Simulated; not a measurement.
# Run report: SnHF₃, single-point calculation

SnHF₃, computed with RKS SPW92/STO-3G.

The geometry comes from this level: PBE0-D4/def2-TZVP.

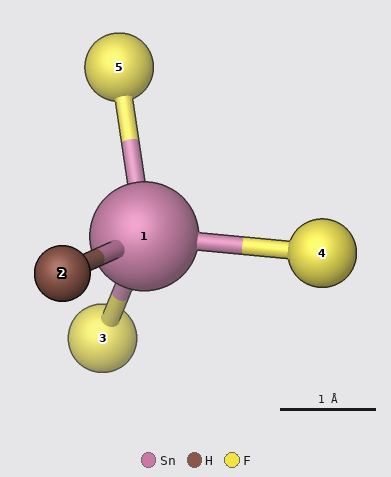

*The structure (ball-and-stick view, seen at a tilt; atoms are numbered from 1 in the order of the input). Sticks mark near contacts.*

Bond lengths as drawn: F–Sn 1.89 Å and H–Sn 1.68 Å.

### The input
```yaml
crystal:
  periodic: [false, false, false]
  atoms:
    - {symbol: Sn, position_ang: [0.000737, -0.001182, 0.118699]}
    - {symbol: H, position_ang: [0.011285, -0.017930, 1.800288]}
    - {symbol: F, position_ang: [1.728206, 0.010658, -0.650523]}
    - {symbol: F, position_ang: [-0.873919, 1.504395, -0.619072]}
    - {symbol: F, position_ang: [-0.866300, -1.495941, -0.649382]}
basis:
  gaussian: {orbitals: STO-3G}
hamiltonian: {xc: {name: SPW92}}
scf: {omitted_lower_state_checks: [starts]}
```

Machine: 4 threads of Arm Neoverse V1, 95 GiB of memory available, shared host.

Run as:
```bash
dft run in.yaml --threads 4 --pin off --events-out ev --progress --plain --max-ram 3916MiB
```

### What the program printed
```
Functional definition: SPW92
  name "SPW92"
  cite "Dirac, Proc. Camb. Phil. Soc. 26, 376 (1930) doi:10.1017/S0305004100016108"
  cite "Slater, Phys. Rev. 81, 385 (1951) doi:10.1103/PhysRev.81.385"
  cite "Perdew & Wang, Phys. Rev. B 45, 13244 (1992) doi:10.1103/PhysRevB.45.13244"
  exchange = slater_x
  correlation = pw_c
these checks for a lower state are left out or cut short: starts
598 factors; integrals over basis functions are off by at most 3.4e-5 eV
mean field evaluation 1: about -170160.8530 eV, gradient 2.0e1 eV
mean field evaluation 2: about -170157.9938 eV, gradient 3.5e1 eV
mean field evaluation 4: about -170162.8607 eV, gradient 6.4e-1 eV
mean field evaluation 8: about -170162.7669 eV, gradient 8.9e-2 eV
mean field -170162.76692136 eV, -6253.3663438939 hartree, gradient 8.9e-6 eV, S^2 0.000000; 0 other end points of the search recorded, 0 dependent functions left out
reference -170162.76693416 eV, -6253.3663443642 hartree; 39, 39 occupied and 4, 4 virtual orbitals, 598 factors
Total energy: -170162.76693416 eV, -6253.3663443642 hartree
Checks for a lower state left out: starts
```

### Results in brief

- outcome: converged
- total energy: −170162.7669 eV
- SCF solution under orbital rotations: stable
- peak memory: 0.33 GiB

Time and hardware: the run behind this (5 atoms in its input) took 0.35 s (wall time) on 4 threads of Arm Neoverse V1. The machine was shared with other jobs. The program was a development build.
